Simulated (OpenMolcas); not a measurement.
# Multiconfigurational calculation for Cr⁴⁺

Cr⁴⁺, among 3 point charges of −2 e at 1.76 Å, trigonal planar (D3h), whose field is part of the energies. Computed at this level: state-averaged SS-CASPT2, IPEA shift 0.25, imaginary shift 0.1 hartree, closed shells 3s 3p correlated, active space 2 electrons in the shell 3d, basis ANO-RCC-VDZP, DKH2 scalar Hamiltonian, spin-orbit coupling by RASSI with atomic mean-field integrals (OpenMolcas).

### The input
```
&GATEWAY
Coord
1

Cr 0.0 0.0 0.0
Basis=ANO-RCC-VDZP
Group=NoSym
NoMove
AngMom=0.0 0.0 0.0
AMFI
XField
3 Angstrom 0
1.760000 0.000000 0.000000 -2.000000
-0.880000 1.524205 0.000000 -2.000000
-0.880000 -1.524205 0.000000 -2.000000
&SEWARD
&RASSCF
FileOrb=start.orb
Symmetry=1
Spin=3
nActEl=2 0 0
Inactive=9
Ras2=5
CIRoot=10 10 1
SDav=10
CIMx=300
Iter=120 100
PrWF=0.3
OrbListing=Nothing
MaxOrb=0
>>> COPY $Project.JobIph JOB001
&RASSCF
FileOrb=start.orb
Symmetry=1
Spin=1
nActEl=2 0 0
Inactive=9
Ras2=5
CIRoot=15 15 1
SDav=15
CIMx=300
Iter=120 100
PrWF=0.3
OrbListing=Nothing
MaxOrb=0
>>> COPY $Project.JobIph JOB002
&RASSI
NrOfJobIphs=2 10 15
1 2 3 4 5 6 7 8 9 10
1 2 3 4 5 6 7 8 9 10 11 12 13 14 15
IphNames
JOB001
JOB002
EJob
SpinOrbit
DIPRint=1.0
SOCoupling=1000.0
Subsets=2
Property=9
'ANGMOM' 1 'ANGMOM' 2 'ANGMOM' 3 'MLTPL  1' 1 'MLTPL  1' 2 'MLTPL  1' 3
'AMFI' 1 'AMFI' 2 'AMFI' 3
SOProperty=3
'ANGMOM' 1 'ANGMOM' 2 'ANGMOM' 3
>>> COPY JOB001 $Project.JobIph
&CASPT2
Multistate=10 1 2 3 4 5 6 7 8 9 10
NoMult
Frozen=5
IPEA=0.25
Imaginary=0.1
MaxIter=60
WThr=0.0 0.3 0.05
PrWF=0.5
NoMix
>>> COPY JOB002 $Project.JobIph
&CASPT2
Multistate=15 1 2 3 4 5 6 7 8 9 10 11 12 13 14 15
NoMult
Frozen=5
IPEA=0.25
Imaginary=0.1
MaxIter=60
WThr=0.0 0.3 0.05
PrWF=0.5
NoMix
```

The file start.orb holds starting orbitals from an earlier step. A driver script formed the levels outside the program, from RASSI's spin-orbit matrix and the CASPT2 energies (for multi-state variants, the effective Hamiltonian), averaged over the components of each term or state. The log and the time are those of the CASPT2 step.

Hardware: 1 CPU thread, shared host.

Launched with:
```bash
OMP_NUM_THREADS=1 MOLCAS_MEM=1689 MOLCAS_PROJECT=a pymolcas a.inp > a.log  # once for each step of the input, in one work folder
```

### The program's output (extracts)
```
--- CASPT2 ---
Orbital specifications:
      -----------------------

      Symmetry species                           1
                                                 a
      Frozen orbitals                            5
      Inactive orbitals                          4
      Active orbitals                            5
      Secondary orbitals                        20
      Deleted orbitals                           0
      Number of basis functions                 34
Type of calculation                        SS-CASPT2
      Fock operator                              state-specific
      IPEA shift                                 0.25
      Real shift                                 0.00
      Imaginary shift                            0.10
      The input orbitals will be transformed to quasi-canonical
Reference energy:       -1053.2443803620
      E2 (Non-variational):      -0.2288938293
      Shift correction:          -0.0000627656
      E2 (Variational):          -0.2289565949
      Total energy:           -1053.4733369569
      Residual norm:              0.0000001059
      Reference weight:           0.96480
      Contributions to the CASPT2 correlation energy
      Active & Virtual Only:         -0.0035444058
      One Inactive Excited:          -0.0773451931
      Two Inactive Excited:          -0.1480042305
Reference energy:       -1053.2383360927
      E2 (Non-variational):      -0.2311573589
      Shift correction:          -0.0000654777
      E2 (Variational):          -0.2312228366
      Total energy:           -1053.4695589293
      Residual norm:              0.0000003087
      Reference weight:           0.96404
      Contributions to the CASPT2 correlation energy
      Active & Virtual Only:         -0.0038662660
      One Inactive Excited:          -0.0784215102
      Two Inactive Excited:          -0.1488695827
::    CASPT2 Root  1     Total energy:  -1053.47333696
::    CASPT2 Root  2     Total energy:  -1053.46955893
::    CASPT2 Root  3     Total energy:  -1053.46955880
::    CASPT2 Root  4     Total energy:  -1053.44554777
::    CASPT2 Root  5     Total energy:  -1053.44514510
::    CASPT2 Root  6     Total energy:  -1053.44113046
::    CASPT2 Root  7     Total energy:  -1053.44103459
::    CASPT2 Root  8     Total energy:  -1053.39035469
::    CASPT2 Root  9     Total energy:  -1053.39035486
::    CASPT2 Root 10     Total energy:  -1053.32812137
--- CASPT2 ---
Orbital specifications:
      -----------------------

      Symmetry species                           1
                                                 a
      Frozen orbitals                            5
      Inactive orbitals                          4
      Active orbitals                            5
      Secondary orbitals                        20
      Deleted orbitals                           0
      Number of basis functions                 34
Type of calculation                        SS-CASPT2
      Fock operator                              state-specific
      IPEA shift                                 0.25
      Real shift                                 0.00
      Imaginary shift                            0.10
      The input orbitals will be transformed to quasi-canonical
Reference energy:       -1053.1675404184
      E2 (Non-variational):      -0.2340829816
      Shift correction:          -0.0000638091
      E2 (Variational):          -0.2341467906
      Total energy:           -1053.4016872090
      Residual norm:              0.0000000832
      Reference weight:           0.96421
      Contributions to the CASPT2 correlation energy
      Active & Virtual Only:         -0.0064502039
      One Inactive Excited:          -0.0768775391
      Two Inactive Excited:          -0.1507552385
Reference energy:       -1053.1674059738
      E2 (Non-variational):      -0.2404516110
      Shift correction:          -0.0000715835
      E2 (Variational):          -0.2405231945
      Total energy:           -1053.4079291683
      Residual norm:              0.0000001654
      Reference weight:           0.96191
      Contributions to the CASPT2 correlation energy
      Active & Virtual Only:         -0.0075258056
      One Inactive Excited:          -0.0782554840
      Two Inactive Excited:          -0.1546703214
::    CASPT2 Root  1     Total energy:  -1053.40168721
::    CASPT2 Root  2     Total energy:  -1053.40792917
::    CASPT2 Root  3     Total energy:  -1053.40779896
::    CASPT2 Root  4     Total energy:  -1053.40485090
::    CASPT2 Root  5     Total energy:  -1053.40485094
::    CASPT2 Root  6     Total energy:  -1053.37288833
::    CASPT2 Root  7     Total energy:  -1053.36559839
::    CASPT2 Root  8     Total energy:  -1053.36559839
::    CASPT2 Root  9     Total energy:  -1053.35613266
::    CASPT2 Root 10     Total energy:  -1053.35591373
::    CASPT2 Root 11     Total energy:  -1053.33684511
::    CASPT2 Root 12     Total energy:  -1053.33678002
::    CASPT2 Root 13     Total energy:  -1053.28735453
::    CASPT2 Root 14     Total energy:  -1053.28733862
::    CASPT2 Root 15     Total energy:  -1053.19741320
```

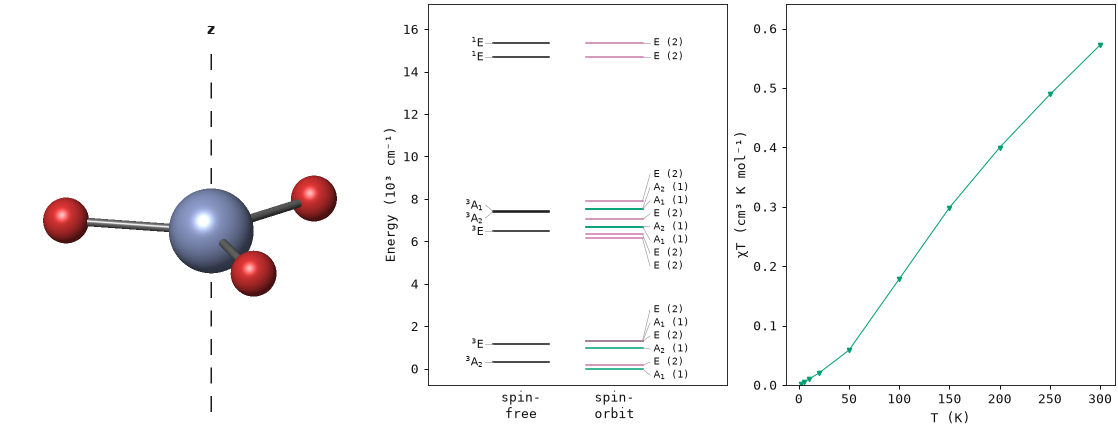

*Cr⁴⁺ (3d²) among 3 point charges of −2 e at 1.76 Å, arranged as: trigonal planar (D3h), with its levels and susceptibility. Labels give the representation in O, Td, D4 or D3 as the site allows (double group for half-integer spin) where it could be assigned and, in brackets, the degeneracy; spin-free states, where drawn, share the zero of the spin-orbit levels. Powder susceptibility by Van Vleck's formula.*

The ground level is A₁, non-degenerate, 100 % from states of spin multiplicity 3. The next level lies at 161 cm⁻¹ (E). The lowest spin-free state is ³A₂, from the free-ion F term; of the same spin there follow at 829 cm⁻¹ (³E), 6,140 cm⁻¹ (³E) and 7,070 cm⁻¹ (³A₂) above it. χT is close to 0 cm³ K mol⁻¹ at 2 K and 0.572 at 300 K, an effective moment of 2.14 μB.

### Results in brief

```tsv
quantity	value
outcome	converged
energy of the lowest spin-free term	−1053.47334 hartree
energy of the lowest spin-orbit level	−1053.47483 hartree
CASPT2 correlation energy	−0.2290 hartree
largest spread among components of a term	88.4 cm⁻¹
lowest reference weight	0.956
wall time	2.8 s
```

### Notes

The components of ³E, which symmetry makes degenerate, are split by 88 cm⁻¹ in CASPT2. This is an artefact; the levels of such states rest on averages and are uncertain by about as much. To bear in mind: point charges lack covalency, field too small at true ligand charges.
